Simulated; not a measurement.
## Single-point calculation of C2H6FSc

C2H6FSc, SMILES [CH3][Sc]([CH3])[F], computed with RKS r2SCAN/def2-TZVP.

Some settings of this run were made unusual or wrong on purpose. The geometry comes from this level: PBE0-D4/def2-TZVP. Figures and captions count atoms from 1; the log counts them from 0 in places.

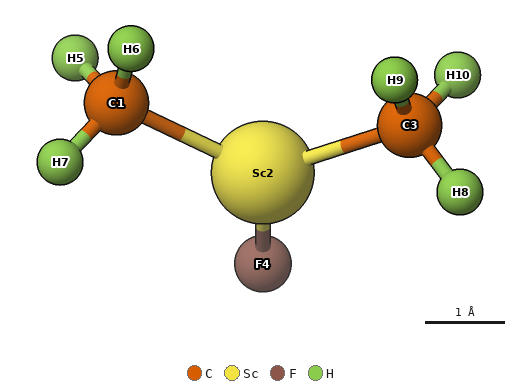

The structure as given in the input (ball-and-stick view, seen at an oblique angle; atoms are numbered from 1 in the order of the input). Sticks mark near contacts. Bond lengths as drawn: C–H 1.10 Å, C–Sc 2.18 Å and F–Sc 1.85 Å.

## The input
```yaml
crystal:
  periodic: [false, false, false]
  atoms:
    - {symbol: C, position_ang: [-0.812161, 1.598955, -0.600493]}
    - {symbol: Sc, position_ang: [-0.431156, -0.547233, -0.478252]}
    - {symbol: C, position_ang: [1.078530, -1.238738, 0.939177]}
    - {symbol: F, position_ang: [-1.297483, -1.731226, -1.597694]}
    - {symbol: H, position_ang: [-0.605362, 2.005128, -1.599659]}
    - {symbol: H, position_ang: [-0.188016, 2.157229, 0.109391]}
    - {symbol: H, position_ang: [-1.857187, 1.856354, -0.381533]}
    - {symbol: H, position_ang: [0.737170, -2.074695, 1.563227]}
    - {symbol: H, position_ang: [1.390373, -0.432684, 1.616176]}
    - {symbol: H, position_ang: [1.985302, -1.593102, 0.429650]}
basis:
  gaussian: {orbitals: def2-TZVP, final_grid: {core_spheres: 1, valence_spheres: 1, degree: 5}}
hamiltonian: {xc: {name: r2SCAN}}
scf: {lower_state_search: light}
output: {forces: true}
```

Hardware: 4 threads of Arm Neoverse V2, 23 GiB of memory available, shared host.

Run as:
```bash
dft run in.yaml --threads 4 --pin off --events-out ev --progress --plain --max-ram 10444MiB
```

## The program's output
```
Functional definition: r2SCAN
  name "r2SCAN"
  cite "Furness, Kaplan, Ning, Perdew & Sun, J. Phys. Chem. Lett. 11, 8208 (2020) doi:10.1021/acs.jpclett.0c02405"
  cite "Furness, Kaplan, Ning, Perdew & Sun, J. Phys. Chem. Lett. 11, 9248 (2020) doi:10.1021/acs.jpclett.0c03077"
  parent r2scan
  parameter k0 = 0.174
  parameter k1 = 0.065
  parameter a1 = 4.9479
  exchange = r2scan_x(k0 = k0, k1 = k1, a1 = a1)
  correlation = r2scan_c
1228 factors; their error is unknown
mean field evaluation 1: about -25570.2587 eV, gradient 9.4e1 eV
mean field evaluation 2: about -25413.8695 eV, gradient 3.0e2 eV
mean field evaluation 4: about -25587.2132 eV, gradient 3.4e1 eV
mean field evaluation 8: about -25589.3447 eV, gradient 1.1e-1 eV
mean field evaluation 16: about -25571.5884 eV, gradient 4.8e-2 eV
mean field -25571.58838523 eV, -939.7385401121 hartree, gradient 5.7e-5 eV, S^2 0.000000; 0 other end points of the search recorded, 0 dependent functions left out
the calculation of the forces begins
reference -25571.58846985 eV, -939.7385432216 hartree; 24, 24 occupied and 150, 150 virtual orbitals, 1228 factors
Total energy: -25571.58846985 eV, -939.7385432216 hartree
Atom 0 at    -0.812161     1.598955    -0.600493 Å, force    -1.684125     5.477949    -1.025780 eV/Å
Atom 1 at    -0.431156    -0.547233    -0.478252 Å, force    -3.425255    -4.883311    -5.080593 eV/Å
Atom 2 at     1.078530    -1.238738     0.939177 Å, force     5.158842    -2.159214     1.732402 eV/Å
Atom 3 at    -1.297483    -1.731226    -1.597694 Å, force     3.653420     5.414844     5.482972 eV/Å
Atom 4 at    -0.605362     2.005128    -1.599659 Å, force    -1.583185    -2.518102     5.695539 eV/Å
Atom 5 at    -0.188016     2.157229     0.109391 Å, force    -2.867775    -1.416782    -3.169479 eV/Å
Atom 6 at    -1.857187     1.856354    -0.381533 Å, force     6.222721    -1.938079    -1.604680 eV/Å
Atom 7 at     0.737170    -2.074695     1.563227 Å, force     1.471131     3.664655    -3.480837 eV/Å
Atom 8 at     1.390373    -0.432684     1.616176 Å, force    -1.159088    -3.683068    -2.054748 eV/Å
Atom 9 at     1.985302    -1.593102     0.429650 Å, force    -5.786686     2.041108     3.505203 eV/Å
Dipole moment:    -0.079673    -0.123513    -0.021075 e Å
```

## What the run reported

```tsv
quantity	value
outcome	converged
total energy	−25571.5885 eV
SCF solution under orbital rotations	stable
largest force (length of the vector)	8.528 eV/Å
dipole moment	0.71 D
wall time	1.6 s (CPU time 5.4 s)
peak memory	0.34 GiB
```

## What went wrong

The input was spoiled on purpose: grid. The run converged all the same; its numbers are those of the faulty input and shouldn't be used.
